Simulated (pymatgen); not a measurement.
# Which structure gives this powder pattern?

Lithium, with a density of 0.53 g/cm³, gives this powder pattern with Cu Kα radiation (1.5418 Å). What is its structure?

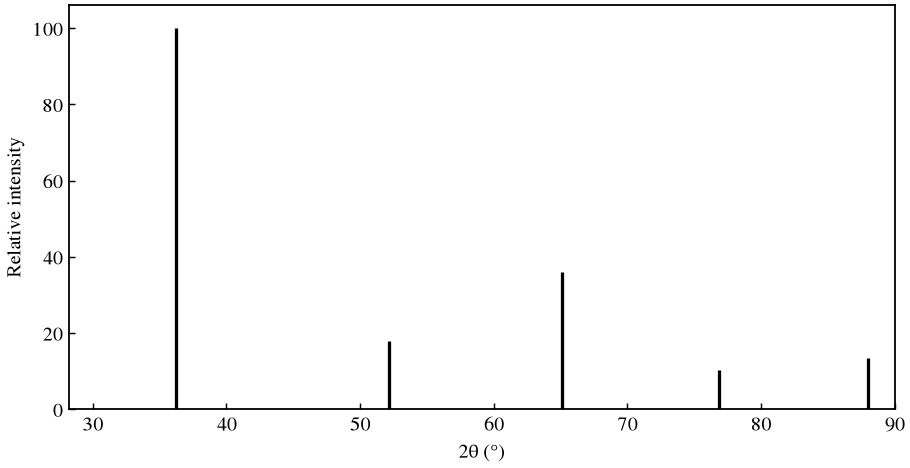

## Solution

1. With Cu Kα radiation (1.5418 Å) the first five lines stand at 2θ = 36.20°, 52.13°, 65.11°, 76.83° and 88.00°. Their sin² θ stand to each other as 2, 4, 6, 8 and 10, sums of three squares. Only even sums occur, so the lattice is body-centred cubic, with a = 3.509 Å.
2. An atom weighs 6.9 g/mol. With the density of 0.53 g/cm³ the cell holds ρa³N_A/M = 2.00 of them, so two. (Halved, the sums would fit a primitive cell of edge a/√2 too, but that one would hold 0.71.)
3. Two atoms a cell is one on each lattice point, so nothing is left to place.

Lithium is body-centred cubic, space group Im3̄m, a = 3.509 Å. Each atom has eight neighbours at √3a/2 = 3.04 Å. (The pattern is a simulation.)

Run time: 1.4 s on 1 thread of Arm Neoverse V2, shared host (pymatgen, X-ray powder pattern, Li).
